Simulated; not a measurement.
# MgO (Fm-3m): Pb_Mg, q = −1

Wanted: the geometry of Pb_Mg at charge −1 in MgO (Fm-3m), and the states that it brings. We take a cell of 54 host atoms with 1 Mg taken out and 1 Pb put in.

Method: plane-wave PAW DFT, r2SCAN; relaxation and single points of a defect supercell at fixed charge in a uniform background.

**1. Starting point**

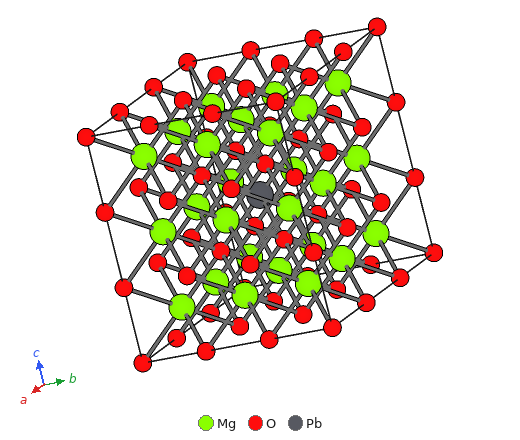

Start, viewed slightly off an axis; magnesium green, oxygen red, lead dark grey. Bonds to atoms that aren't drawn are left out. Some periodic images of atoms are drawn too.

The cell holds 54 atoms: 26 Mg, 27 O and 1 Pb. Cell: a = 8.925 Å, b = 8.925 Å, c = 8.925 Å, α = 60.0°, β = 60.0°, γ = 60.0°. It derives from MgO (space group Fm-3m). Nearest the centre at fractional (0.667, 0.667, 0.333): Pb51 at 0.00 Å, O28 at 2.10 Å, O44 at 2.10 Å, O32 at 2.10 Å, O34 at 2.10 Å, O46 at 2.10 Å, O50 at 2.10 Å, Mg9 at 2.98 Å. The cell carries charge −1.

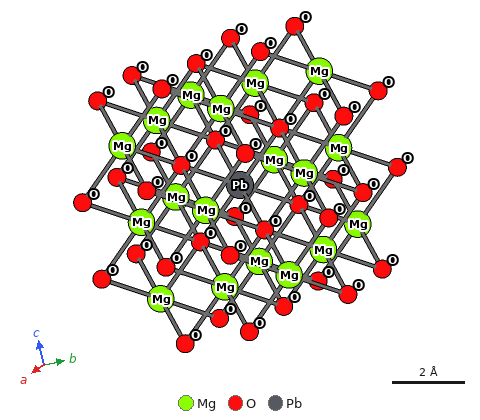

The atoms within 5 Å of the centre.

The host's dielectric constants go in as inputs: 3.24 for the electrons alone, 10.37 with the ions, from a response run on this crystal (DFPT, PBEsol) at that run's own cell.

The cell's shortest repeat is 8.9 Å.

Spin is on, and the cell's moment is fixed at 1 μB.

**2. Relaxing the atoms, r2SCAN**

Each atom starts 0.05 Å or so off its site in a random direction: a symmetric start keeps its symmetry, and would miss off-centre moves and Jahn–Teller distortions. Forces are taken at one point at (¼, ¼, ¼). The cell holds 1 electron more than the neutral one, with a uniform background that keeps it neutral on the whole. The electron count is odd, so at least one spin is unpaired; this run locks the moment at 1 μB.

Contents of qm1_M1.relax/input.yaml:

```yaml
crystal:
  lattice:
    - [0.0, 6.31124291, 6.31124291]
    - [6.31124291, 0.0, 6.31124291]
    - [6.31124291, 6.31124291, 0.0]
  atoms:
    - { symbol: Mg, position: [0.0, 0.0, 0.0] }
    - { symbol: O, position: [0.16666667, 0.16666667, 0.16666667] }
    - { symbol: Mg, position: [0.0, 0.0, 0.33333333] }
    - { symbol: O, position: [0.16666667, 0.16666667, 0.5] }
    - { symbol: Mg, position: [0.0, 0.0, 0.66666667] }
    - { symbol: O, position: [0.16666667, 0.16666667, 0.83333333] }
    - { symbol: Mg, position: [0.0, 0.33333333, 0.0] }
    - { symbol: O, position: [0.16666667, 0.5, 0.16666667] }
    - { symbol: Mg, position: [0.0, 0.33333333, 0.33333333] }
    - { symbol: O, position: [0.16666667, 0.5, 0.5] }
    - { symbol: Mg, position: [0.0, 0.33333333, 0.66666667] }
    - { symbol: O, position: [0.16666667, 0.5, 0.83333333] }
    - { symbol: Mg, position: [0.0, 0.66666667, 0.0] }
    - { symbol: O, position: [0.16666667, 0.83333333, 0.16666667] }
    - { symbol: Mg, position: [0.0, 0.66666667, 0.33333333] }
    - { symbol: O, position: [0.16666667, 0.83333333, 0.5] }
    - { symbol: Mg, position: [0.0, 0.66666667, 0.66666667] }
    - { symbol: O, position: [0.16666667, 0.83333333, 0.83333333] }
    - { symbol: Mg, position: [0.33333333, 0.0, 0.0] }
    - { symbol: O, position: [0.5, 0.16666667, 0.16666667] }
    - { symbol: Mg, position: [0.33333333, 0.0, 0.33333333] }
    - { symbol: O, position: [0.5, 0.16666667, 0.5] }
    - { symbol: Mg, position: [0.33333333, 0.0, 0.66666667] }
    - { symbol: O, position: [0.5, 0.16666667, 0.83333333] }
    - { symbol: Mg, position: [0.33333333, 0.33333333, 0.0] }
    - { symbol: O, position: [0.5, 0.5, 0.16666667] }
    - { symbol: Mg, position: [0.33333333, 0.33333333, 0.33333333] }
    - { symbol: O, position: [0.5, 0.5, 0.5] }
    - { symbol: Mg, position: [0.33333333, 0.33333333, 0.66666667] }
    - { symbol: O, position: [0.5, 0.5, 0.83333333] }
    - { symbol: Mg, position: [0.33333333, 0.66666667, 0.0] }
    - { symbol: O, position: [0.5, 0.83333333, 0.16666667] }
    - { symbol: Mg, position: [0.33333333, 0.66666667, 0.33333333] }
    - { symbol: O, position: [0.5, 0.83333333, 0.5] }
    - { symbol: Mg, position: [0.33333333, 0.66666667, 0.66666667] }
    - { symbol: O, position: [0.5, 0.83333333, 0.83333333] }
    - { symbol: Mg, position: [0.66666667, 0.0, 0.0] }
    - { symbol: O, position: [0.83333333, 0.16666667, 0.16666667] }
    - { symbol: Mg, position: [0.66666667, 0.0, 0.33333333] }
    - { symbol: O, position: [0.83333333, 0.16666667, 0.5] }
    - { symbol: Mg, position: [0.66666667, 0.0, 0.66666667] }
    - { symbol: O, position: [0.83333333, 0.16666667, 0.83333333] }
    - { symbol: Mg, position: [0.66666667, 0.33333333, 0.0] }
    - { symbol: O, position: [0.83333333, 0.5, 0.16666667] }
    - { symbol: Mg, position: [0.66666667, 0.33333333, 0.33333333] }
    - { symbol: O, position: [0.83333333, 0.5, 0.5] }
    - { symbol: Mg, position: [0.66666667, 0.33333333, 0.66666667] }
    - { symbol: O, position: [0.83333333, 0.5, 0.83333333] }
    - { symbol: Mg, position: [0.66666667, 0.66666667, 0.0] }
    - { symbol: O, position: [0.83333333, 0.83333333, 0.16666667] }
    - { symbol: Pb, position: [0.66666667, 0.66666667, 0.33333333] }
    - { symbol: O, position: [0.83333333, 0.83333333, 0.5] }
    - { symbol: Mg, position: [0.66666667, 0.66666667, 0.66666667] }
    - { symbol: O, position: [0.83333333, 0.83333333, 0.83333333] }
  host:
    repeats: [3, 3, 3]
    atoms:
      - { symbol: Mg, position: [0.0, 0.0, 0.0] }
      - { symbol: O, position: [0.5, 0.5, 0.5] }
total_charge: -1
basis:
  ecutwfc: 500
  xc_grid: 2
hamiltonian:
  xc: r2scan
  pseudopotentials: { kind: paw, paw: { folder: soft_1 } }
kpoints:
  mp_grid: { grid: [1, 1, 1], shift: [0.25, 0.25, 0.25] }
magnetization:
  spin_polarized: true
  initial_magnetization: 1
  spin_locking: { lock_magnetization: hard }
scf:
  occupations: { method: fixed }
  max_iter: 60
output:
  forces: true
  charged_corrections:
    epsilon: 3.24
    static_epsilon: 10.37
    defect_position: [0.666667, 0.666667, 0.333333]
relax:
  f_tol: 0.02
  max_steps: 80
  random_displacement: { amplitude: 0.05, seed: 6513 }
checkpoint:
  write: "../qm1_M1.relax.run"
  compress: false
  write_wavefunctions: true
  write_every: 100000
```

On the command line:

```
dft run input.yaml --threads 4 --pin off --max-ram 7536MiB --backend cpu --events-out ev --progress --plain --runs-dir out
```

Numbers of over 12 decimals in the logs are rounded to 6 here.

Log:

```text
[... repeated set-up lines and file paths are left out, and long positions are rounded to six places ...]
Warning: This run holds its total moment fixed (magnetization.spin_locking.lock_magnetization: hard) and mixes its density by anderson or broyden (scf.mixing.algorithm, typed or taken by auto). [...]
Engine: dft, aarch64-unknown-linux-gnu
Pseudopotentials: kind: paw
Pseudopotential: Mg, paw, valence charge 10, recommended cutoff 500 eV (meta_gga), soft_1/Mg.paw
Pseudopotential: O, paw, valence charge 6, recommended cutoff 500 eV (meta_gga), soft_1/O.paw
Pseudopotential: Pb, paw, valence charge 14, recommended cutoff 500 eV (meta_gga), soft_1/Pb.paw
Functional definition: r2SCAN
  parameter k0 = 0.174
  parameter k1 = 0.065
  parameter a1 = 4.9479
  exchange = r2scan_x(k0 = k0, k1 = k1, a1 = a1)
  correlation = r2scan_c
Crystal: 54 atoms, lattice volume = 502.776 Å³
Basis set: ecut = 500 eV, 12675 PW (Γ), exchange–correlation on 144×144×144 points (8 copies of the dense FFT grid, shifted against one another)
Bands: 273, of which v1, the nominal top of the filled ones, is band 219 counted from 1 (218 counted from 0)
Symmetry: 1 space group operations
k-points: 1
Non-local potential: Mg, projectors of the file, l = 0: 3, l = 1: 2, l = 2: 1
Non-local potential: O, projectors of the file, l = 0: 2, l = 1: 2, l = 2: 1
Non-local potential: Pb, projectors of the file, l = 0: 2, l = 1: 2, l = 2: 2, l = 3: 1
PAW form: soft (Blöchl's): semilocal exchange-correlation on the pseudo side does not see the compensation charge
PAW frozen core: Mg, regenerated for the run's functional (the file was generated under x = pbe(κ = 0.804, μ = 0.219515), c = pbe(β = 0.066725))
PAW frozen core: O, regenerated for the run's functional (the file was generated under x = pbe(κ = 0.804, μ = 0.219515), c = pbe(β = 0.066725))
PAW frozen core: Pb, regenerated for the run's functional (the file was generated under x = pbe(κ = 0.804, μ = 0.219515), c = pbe(β = 0.066725))
PAW one-centre angular grid: Mg, 302 points (default); XC on 224 Gauss nodes
PAW one-centre angular grid: O, 302 points (default); XC on 160 Gauss nodes
PAW one-centre angular grid: Pb, 590 points (default); XC on 160 Gauss nodes
Initial density: superposition of atomic densities (chi_scale 0.1, normalization cell, long waves kept (reshape's long-wave potential 0.24 eV rms))
Starting moments: Σ|m| = 1 μB on 54 of 54 sites
Initial wavefunctions: pseudopotential atomic-orbital guess
Functional: x = r2scan, c = r2scan; τ floored in thin density (d = 2e-4 eV/Å³)
SCF iter   1: F=—  HF=-77414.386119 eV  |F-HF|=—  |Δ(HF+E_count)|=         —  Δρ=3.93e-2 (↑3.52e-2 ↓3.93e-2)  dr2=2.02e1  dr2_τ=5.35e-1  dr2_m=5.65e-2  M=1.000 μB ∫|m|=1.055 μB  β_m=1.20  ethr=3.10e-3  ⟨swp⟩=5.0  Hψ=1732  notcnv=0  defer=92
preconditioner: auto → Resta (q_TF=auto, 2.665 Å⁻¹)  ε∞=3.1  [insulator: Δε(μ)=0.879 eV  Ē_g=17.207 eV  n_scr=168 (ndim 8)  ℏωp=25.0 eV  f_vac=0.000  ε∞_Penn≈3.1]
spin=Collinear: Resta preconditioning applied to the charge; magnetization (m = ρ↑ − ρ↓) channel mixes plain (no charge-response kernel on spin).
SCF iter   2: F=—  HF=-77419.411471 eV  |F-HF|=—  |Δ(HF+E_count)|=    5.03e0  Δρ=2.65e-2 (↑2.65e-2 ↓2.59e-2)  dr2=9.50e0  dr2_τ=7.92e-2  dr2_m=4.07e-3  M=1.000 μB ∫|m|=1.121 μB  β_m=1.20  ethr=3.10e-3  ⟨swp⟩=3.5  Hψ=983  notcnv=0  defer=101  κ⁻¹=1.0e0(r=1)
SCF iter   3: F=—  HF=-77422.391713 eV  |F-HF|=—  |Δ(HF+E_count)|=    2.98e0  Δρ=1.09e-2 (↑1.01e-2 ↓1.09e-2)  dr2=1.39e0  dr2_τ=2.59e-2  dr2_m=4.91e-3  M=1.000 μB ∫|m|=1.094 μB  β_m=1.20  ethr=2.17e-3  ⟨swp⟩=3.5  Hψ=867  notcnv=0  defer=102  κ⁻¹=1.0e-1(r=2)
SCF iter   4: F=—  HF=-77423.449233 eV  |F-HF|=—  |Δ(HF+E_count)|=    1.06e0  Δρ=4.56e-3 (↑4.56e-3 ↓4.46e-3)  dr2=2.13e-1  dr2_τ=4.49e-3  dr2_m=2.01e-3  M=1.000 μB ∫|m|=1.068 μB  β_m=1.20  ethr=3.18e-4  ⟨swp⟩=5.0  Hψ=1184  notcnv=0  defer=105  κ⁻¹=1.1e-2(r=3)
SCF iter   5: F=—  HF=-77423.586824 eV  |F-HF|=—  |Δ(HF+E_count)|=   1.38e-1  Δρ=2.01e-3 (↑2.01e-3 ↓1.92e-3)  dr2=3.83e-2  dr2_τ=6.71e-4  dr2_m=1.19e-3  M=1.000 μB ∫|m|=1.065 μB  β_m=1.20  ethr=4.87e-5  ⟨swp⟩=3.0  Hψ=636  notcnv=0  defer=105  κ⁻¹=3.9e-3(r=4)
SCF iter   6: F=—  HF=-77423.609130 eV  |F-HF|=—  |Δ(HF+E_count)|=   2.23e-2  Δρ=7.16e-4 (↑6.43e-4 ↓7.16e-4)  dr2=4.47e-3  dr2_τ=9.71e-5  dr2_m=9.82e-5  M=1.000 μB ∫|m|=1.066 μB  β_m=1.20  ethr=8.76e-6  ⟨swp⟩=3.5  Hψ=900  notcnv=0  defer=105  κ⁻¹=7.0e-4(r=5)
SCF iter   7: F=—  HF=-77423.614077 eV  |F-HF|=—  |Δ(HF+E_count)|=   4.95e-3  Δρ=3.38e-4 (↑3.38e-4 ↓3.22e-4)  dr2=7.90e-4  dr2_τ=2.67e-5  dr2_m=1.06e-5  M=1.000 μB ∫|m|=1.065 μB  β_m=1.20  ethr=1.02e-6  ⟨swp⟩=3.0  Hψ=784  notcnv=0  defer=105  κ⁻¹=7.6e-5(r=6)
SCF iter   8: F=—  HF=-77423.615798 eV  |F-HF|=—  |Δ(HF+E_count)|=   1.72e-3  Δρ=1.66e-4 (↑1.66e-4 ↓1.61e-4)  dr2=1.95e-4  dr2_τ=7.44e-6  dr2_m=2.27e-6  M=1.000 μB ∫|m|=1.064 μB  β_m=1.20  ethr=1.81e-7  ⟨swp⟩=2.0  Hψ=779  notcnv=0  defer=105  κ⁻¹=1.7e-5(r=7)
SCF iter   9: F=—  HF=-77423.616236 eV  |F-HF|=—  |Δ(HF+E_count)|=   4.38e-4  Δρ=6.32e-5 (↑6.32e-5 ↓6.21e-5)  dr2=3.82e-5  dr2_τ=9.31e-7  dr2_m=8.48e-8  M=1.000 μB ∫|m|=1.064 μB  β_m=1.20  ethr=4.47e-8  ⟨swp⟩=3.0  Hψ=893  notcnv=0  defer=105  κ⁻¹=2.9e-6(r=8)
SCF iter  10: F=-77423.616298 eV  HF=-77423.616293 eV  |F-HF|=5.25e-6  |Δ(HF+E_count)|=   5.74e-5  Δρ=3.07e-5 (↑2.80e-5 ↓3.07e-5)  dr2=8.55e-6  dr2_τ=1.54e-7  dr2_m=3.82e-8  M=1.000 μB ∫|m|=1.064 μB  ethr=2.29e-9  ⟨swp⟩=5.0  Hψ=1596  notcnv=0
SCF 1 converged in 10 iterations: F = -77423.616298 eV  dr2 = 8.55e-6
  greatest PAW one-centre occupation: 1.000 electrons in one spin orbital (limit 2), on the Mg atom at site 0 (counted from 0), in its partial waves of l = 0
relax step   1: F+E_penalty+E_count = -77423.61629823 eV  Δ(F+E_penalty+E_count) = +0.000e0 eV  max|allowed force component| = 6.411e0 eV/Å  Δτ_max = 0.0000 Å  (10 SCF iters, dr2 threshold 1.00e-5 eV, accepted)
[... the SCF cycles and remarks between the steps are left out from here to the last step ...]
relax step   2: F+E_penalty+E_count = -77427.42901332 eV  Δ(F+E_penalty+E_count) = -3.813e0 eV  max|allowed force component| = 1.598e0 eV/Å  Δτ_max = 0.1957 Å  (8 SCF iters, dr2 threshold 1.00e-4 eV, accepted)
relax step   3: F+E_penalty+E_count = -77427.96827119 eV  Δ(F+E_penalty+E_count) = -5.393e-1 eV  max|allowed force component| = 1.953e-1 eV/Å  Δτ_max = 0.0689 Å  (8 SCF iters, dr2 threshold 1.00e-4 eV, accepted)
[...]
SCF iter   2: F=—  HF=-77428.132554 eV  |F-HF|=—  |Δ(HF+E_count)|=   2.61e-5  Δρ=9.59e-5 (↑9.59e-5 ↓9.31e-5)  dr2=1.18e-4  dr2_τ=2.29e-6  dr2_m=1.57e-7  M=1.000 μB ∫|m|=1.094 μB  β_m=1.20  ethr=4.60e-8  ⟨swp⟩=2.0  Hψ=918  notcnv=0  defer=104  κ⁻¹=1.0e0(r=1)
SCF iter   3: F=—  HF=-77428.132548 eV  |F-HF|=—  |Δ(HF+E_count)|=   6.70e-6  Δρ=5.70e-5 (↑5.45e-5 ↓5.70e-5)  dr2=4.08e-5  dr2_τ=8.19e-7  dr2_m=7.22e-8  M=1.000 μB ∫|m|=1.094 μB  β_m=1.20  ethr=2.70e-8  ⟨swp⟩=2.0  Hψ=614  notcnv=0  defer=97  κ⁻¹=3.2e-2(r=2)
SCF iter   4: F=—  HF=-77428.133163 eV  |F-HF|=—  |Δ(HF+E_count)|=   6.15e-4  Δρ=1.72e-5 (↑1.72e-5 ↓1.66e-5)  dr2=3.69e-6  dr2_τ=6.17e-8  dr2_m=4.72e-8  M=1.000 μB ∫|m|=1.094 μB  β_m=1.20  ethr=9.33e-9  ⟨swp⟩=2.0  Hψ=886  notcnv=0  defer=97  κ⁻¹=2.1e-3(r=3)
SCF iter   5: F=—  HF=-77428.133164 eV  |F-HF|=—  |Δ(HF+E_count)|=   1.34e-6  Δρ=7.19e-6 (↑7.19e-6 ↓6.74e-6)  dr2=6.56e-7  dr2_τ=9.82e-9  dr2_m=2.03e-8  M=1.000 μB ∫|m|=1.094 μB  β_m=1.20  ethr=8.44e-10  ⟨swp⟩=2.5  Hψ=780  notcnv=0  defer=97  κ⁻¹=7.3e-4(r=4)
SCF iter   6: F=—  HF=-77428.133165 eV  |F-HF|=—  |Δ(HF+E_count)|=   2.45e-7  Δρ=4.20e-6 (↑3.87e-6 ↓4.20e-6)  dr2=2.18e-7  dr2_τ=3.24e-9  dr2_m=2.04e-9  M=1.000 μB ∫|m|=1.094 μB  β_m=1.20  ethr=1.50e-10  ⟨swp⟩=2.0  Hψ=617  notcnv=0  defer=97  κ⁻¹=1.3e-4(r=5)
SCF iter   7: F=—  HF=-77428.133165 eV  |F-HF|=—  |Δ(HF+E_count)|=   7.89e-8  Δρ=1.82e-6 (↑1.82e-6 ↓1.71e-6)  dr2=3.32e-8  dr2_τ=8.46e-10  dr2_m=4.79e-10  M=1.000 μB ∫|m|=1.094 μB  β_m=1.20  ethr=2.29e-11  ⟨swp⟩=4.0  Hψ=1565  notcnv=0  κ⁻¹=2.5e-5(r=6)
SCF iter   8: F=-77428.133165 eV  HF=-77428.133165 eV  |F-HF|=3.86e-9  |Δ(HF+E_count)|=   1.86e-8  Δρ=6.41e-7 (↑6.28e-7 ↓6.41e-7)  dr2=4.60e-9  dr2_τ=1.12e-10  dr2_m=6.04e-11  M=1.000 μB ∫|m|=1.094 μB  ethr=7.60e-12  ⟨swp⟩=3.5  Hψ=1221  notcnv=0
SCF 10 converged in 8 iterations: F = -77428.133165 eV  dr2 = 4.60e-9
relax step  10: F+E_penalty+E_count = -77428.13316461 eV  Δ(F+E_penalty+E_count) = -5.566e-4 eV  max|allowed force component| = 8.997e-3 eV/Å  Δτ_max = 0.0037 Å  (8 SCF iters, accepted)
NSCF: frozen V_eff on 1 k-points
the band table was solved once a step of the walk had ended and its energy, with any forces and stress, was formed, with the checks that follow a solve (2270 applications of the Hamiltonian). They found nothing against the state; [...]
iter 1 solved again at ethr=1.06e-12 eV; its pass at ethr=3.10e-3 eV (dr2=4.63e-9 eV) is discarded
SCF iter   1: F=—  HF=-77428.133165 eV  |F-HF|=—  |Δ(HF+E_count)|=         —  Δρ=6.40e-7 (↑6.27e-7 ↓6.40e-7)  dr2=4.59e-9  dr2_τ=1.12e-10  dr2_m=6.05e-11  M=1.000 μB ∫|m|=1.094 μB  β_m=1.20  ethr=1.06e-12  ⟨swp⟩=3.0  Hψ=1953  notcnv=0
SCF iter   2: F=-77428.133165 eV  HF=-77428.133165 eV  |F-HF|=2.26e-9  |Δ(HF+E_count)|=   2.20e-9  Δρ=4.63e-7 (↑4.63e-7 ↓4.61e-7)  dr2=2.49e-9  dr2_τ=6.13e-11  dr2_m=3.70e-12  M=1.000 μB ∫|m|=1.094 μB  ethr=1.05e-12  ⟨swp⟩=2.5  Hψ=992  notcnv=0
SCF 11 converged in 2 iterations: F = -77428.133165 eV  dr2 = 2.49e-9
NSCF: frozen V_eff on 1 k-points
the band table was solved once a step of the walk had ended and its energy, with any forces and stress, was formed, with the checks that follow a solve (1615 applications of the Hamiltonian). They found nothing against the state; [...]
SCF converged after 2 iterations
Stability not checked: this state was not tested for a lower state beside it, because the mixer in use, unlike msr1, does not test its closes by its own steps (another_mixer; see scf.mixing.algorithm and scf.lower_state_search)
Magnetization: 1.0000 μB (219.0000 up, 218.0000 down)
Absolute magnetization: 1.0984 μB (∫|ρ↑−ρ↓|, with the PAW one-centre terms)
Spin contamination: 0.0045 ħ² per cell (⟨S²⟩ above its minimum at these occupations)
Per-site moments (μB) at R_I (Å): [(0.00120854, 0.783135), (0.00198558, 0.855313), (0.0010044, 0.864815), [... 51 left out ...]
Free energy (F): -77428.133165 eV
Harris-Foulkes:  -77428.133165 eV  (|F-HF|=2.26e-9)
Internal energy: -77428.133165 eV  (E = F + TS)
E sigma→0 (E₀):  -77428.133165 eV
Fermi energy:    13.767014 (↑ 13.767014, ↓ 10.522533) eV
--- Per-component energies (eV) ---
  E_band       = -7947.022446
  E_kinetic    = 6869.161750
  E_local      = -44773.106830  (includes V_loc(G=0)·N_el)
  E_nonlocal   = 6776.975053
  E_hartree    = 14950.708632
  E_xc         = -2852.298616
  E_vxc        = -3979.908581  (∫ρ·V_xc dr)
  E_paw        = -22782.363043  (= ΣΔE_a)
  E_vpaw       = -2995.790943  (= ΣTr[D̂ρ^β])
  E_aug_tail   = 0.007478  (compensation charges beyond the density's cutoff)
  E_vtau       = 254.222518  (kinetic-family band-sum trace: ∫τ·v_τ [+ j·A + Jᵃ·Aᵃ] dr)
  E_ewald      = -35616.639070
  E_core_change = -0.578518  (= ΣΔE_core)
  E_smearing   = -0.000000  (= −TS)
  E_closure    = -0.000000  (closes the sum)
  E_deformation_potential = -18.836840  (in the stress; not in F)
  Σ components = -77428.133165   (vs F -77428.133165, Δ=0.00e0)
--- Forces (eV/Å), atoms counted from 1 ---
  atom   1  Mg    -0.00113211     0.00132887     0.00282506
  atom   2  O      0.00180307    -0.00477510     0.00089791
  [... 25 atoms left out ...]
  atom  28  O      0.00128920    -0.00486725     0.00024905
  [... 3 atoms left out ...]
  atom  32  O      0.00111082     0.00156097    -0.00108867
  [... 1 atom left out ...]
  atom  34  O     -0.00008190     0.00128160    -0.00209795
  atom  35  Mg    -0.00242004    -0.00103710     0.00179631
  [... 8 atoms left out ...]
  atom  44  O     -0.00271119     0.00640974    -0.00385459
  [... 1 atom left out ...]
  atom  46  O     -0.00310364     0.00018911     0.00527867
  atom  47  Mg    -0.00268176    -0.00118011    -0.00237667
  [... 2 atoms left out ...]
  atom  50  O      0.00193966     0.00417206     0.00198290
  atom  51  Pb     0.00435696    -0.00601342    -0.00629445
  [... 1 atom left out ...]
  atom  53  Mg     0.00597894    -0.00491149     0.00250761
  [... 1 atom left out ...]
  max |Σ_I F_I| component: 1.69e-2 eV/Å
--- Charged-cell corrections in eV (Makov–Payne, q = -1.000 e, ε = 10.370) ---
  F (periodic)     = -77428.133165  (uncorrected; the corrections below are reported, never added to it)
  E_corr1          = +0.252188  (monopole, q²α_M/2εL)
  F Makov-Payne    = -77427.880977  (F + E_corr1; no measured alignment; for a localised charge, not one spread in a band: unchecked)
  no potential alignment in this run, which stands beside a crystal: run the host's input off dft write-host-input, and read the two finished runs by dft place-levels (neither reads a slab, a wire or a sheet, whose cell leaves a vacuum)
--- Band table (eV) ---
  k-point 0 ↑: bands = ["-66.9767", "-66.9751", "-66.9744", "-66.9735", [... 265 left out ...] "21.8509", "21.8516", "21.8829", "22.0671"]
  k-point 0 ↓: bands = ["-66.9728", "-66.9711", "-66.9705", "-66.9696", [... 265 left out ...] "21.8905", "21.8914", "21.8941", "22.0894"]
--- Relaxed structure (10 steps of the walk, 8 accepted, 0 SCFs on fresh bases) ---
  F+E_penalty+E_count = -77428.13316461 eV   max|allowed force component| = 8.997e-3 eV/Å
  atoms:
    - { symbol: Mg, position: [0.004066, 0.003633, -0.004349] }
    - { symbol: O, position: [0.166682, 0.166180, 0.166749] }
    [... 25 atoms left out ...]
    - { symbol: O, position: [0.479928, 0.479379, 0.531973] }
    [... 3 atoms left out ...]
    - { symbol: O, position: [0.480001, 0.864620, 0.146601] }
    [... 1 atom left out ...]
    - { symbol: O, position: [0.468626, 0.853421, 0.520480] }
    - { symbol: Mg, position: [0.328372, 0.666400, 0.672138] }
    [... 8 atoms left out ...]
    - { symbol: O, position: [0.865065, 0.479596, 0.146536] }
    [... 1 atom left out ...]
    - { symbol: O, position: [0.853699, 0.468046, 0.520793] }
    - { symbol: Mg, position: [0.666847, 0.327867, 0.672206] }
    [... 2 atoms left out ...]
    - { symbol: O, position: [0.853855, 0.853411, 0.135186] }
    - { symbol: Pb, position: [0.666996, 0.666390, 0.333672] }
    [... 1 atom left out ...]
    - { symbol: Mg, position: [0.666823, 0.666043, 0.666784] }
    [... 1 atom left out ...]
```

Elapsed: 4.7 min, on 4 threads of Arm Neoverse V2, shared host; peak memory 2.4 GiB.

(Continued in part 2 of 2.)

[Logs are printed without paths, hosts, clocks, repeated set-up lines and the standing remarks that a program may print on its own settings, such as how far it seeks lower states.]

[Hosts, paths, dates, database ids (printed as entryN), source tags and the programs' standing remarks are cut or masked in the printed files.]

[A defect's name tells the site on which it was built; relaxed atoms can leave that site.]

[For some hosts the program warned that the k-mesh of the response run may be too coarse for force constants and the static dielectric constant; such warnings are not shown here.]
